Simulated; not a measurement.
The input:

```
crystal:
  lattice:
    - [2.5996112217, 0.0, 0.0]
    - [-1.2998056109, 2.251329358, 0.0]
    - [0.0, 0.0, 12.3255359192]
  atoms:
    - { symbol: Ni, position: [0.3333333333, 0.6666666667, 0.0], spin: 0.81 }
    - { symbol: Ni, position: [0.3333333333, 0.6666666667, 0.3189771138], spin: 0.83 }
    - { symbol: Ni, position: [0.3333333333, 0.6666666667, 0.6810228862], spin: 0.83 }
    - { symbol: Ni, position: [0.6666666667, 0.3333333333, 0.1597818629], spin: 0.83 }
    - { symbol: Ni, position: [0.6666666667, 0.3333333333, 0.8402181371], spin: 0.83 }
    - { symbol: Pt, position: [0.6666666667, 0.3333333333, 0.5], spin: 0.18 }
basis:
  ecutwfc: 420
kpoints:
  mp_grid: { grid: [18, 18, 4] }
  band_path:
    path:
      - [[0.0, 0.0, 0.0], [0.5, 0.0, 0.0], [0.33333333, 0.33333333, 0.0], [0.0, 0.0, 0.0], [0.0, 0.0, 0.5], [0.5, 0.0, 0.5], [0.33333333, 0.33333333, 0.5], [0.0, 0.0, 0.5]]
      - [[0.5, 0.0, 0.5], [0.5, 0.0, 0.0]]
      - [[0.33333333, 0.33333333, 0.5], [0.33333333, 0.33333333, 0.0]]
    npoints: 14
hamiltonian:
  xc: pbe
scf:
  occupations: { method: gaussian, width: 0.1 }
  n_extra_bands: 15
output:
  forces: true
  stress: true
  eigenvalues: true
  populations: true
  dos: { projected: true, de: 0.02, nscf_kmesh: { grid: [22, 22, 5] } }
  bader: true
  write_density: true
  write_potential: true
  elf: true
  volumetric_format: npy
magnetization:
  spin_polarized: true
checkpoint:
  read: start.run
  write: ck
  compress: false
  write_wavefunctions: false
  write_every: 100000
```

Run as:
```bash
dft run input.yaml --threads 4 --pin off --max-ram 8192MiB --backend cpu --events-out ev --progress --plain --runs-dir out
```

What will the band structure and density of states look like? The path is Γ–M–K–Γ–A–L–H–A|L–M|H–K.

A metal: bands cross the Fermi level along this path. The density of states at the Fermi level isn't well fixed here: it changes fast, and within 0.3 eV it runs from 3.4 to 17 per eV and cell. The two spin channels differ: the cell has a net moment of 3.7 μB, with spin up in the majority.

The structure is an invented one, so it need not be a known or stable phase. Spin-orbit coupling is left out, which matters for Pt.

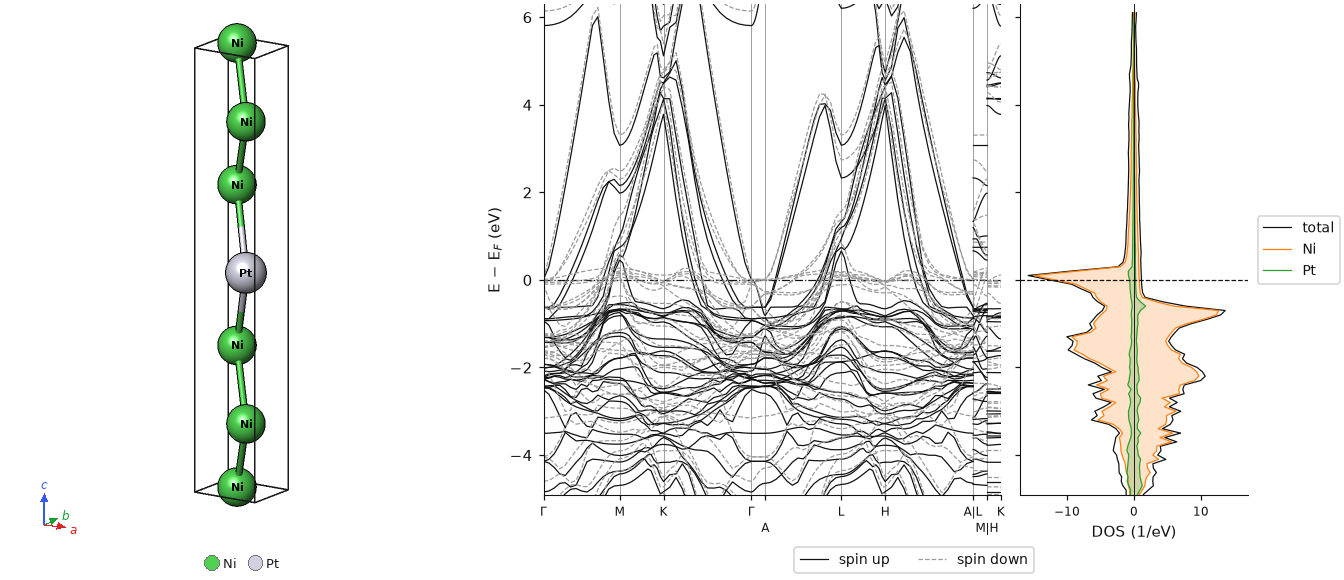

Band structure and density of states, beside the structure. Energies are counted from the Fermi level. The partial curves are projected on Löwdin-orthogonalised atomic shells; they sum to less than the total at higher energies, where shells without a projector contribute. Spin-down states are drawn negative.

Timing: the run behind this (6 atoms in its input, 2 SCF iterations) took 93 s of wall time on 4 threads of Arm Neoverse V2, with a peak memory of 0.98 GiB. The host was shared with other jobs. The program was a development build.
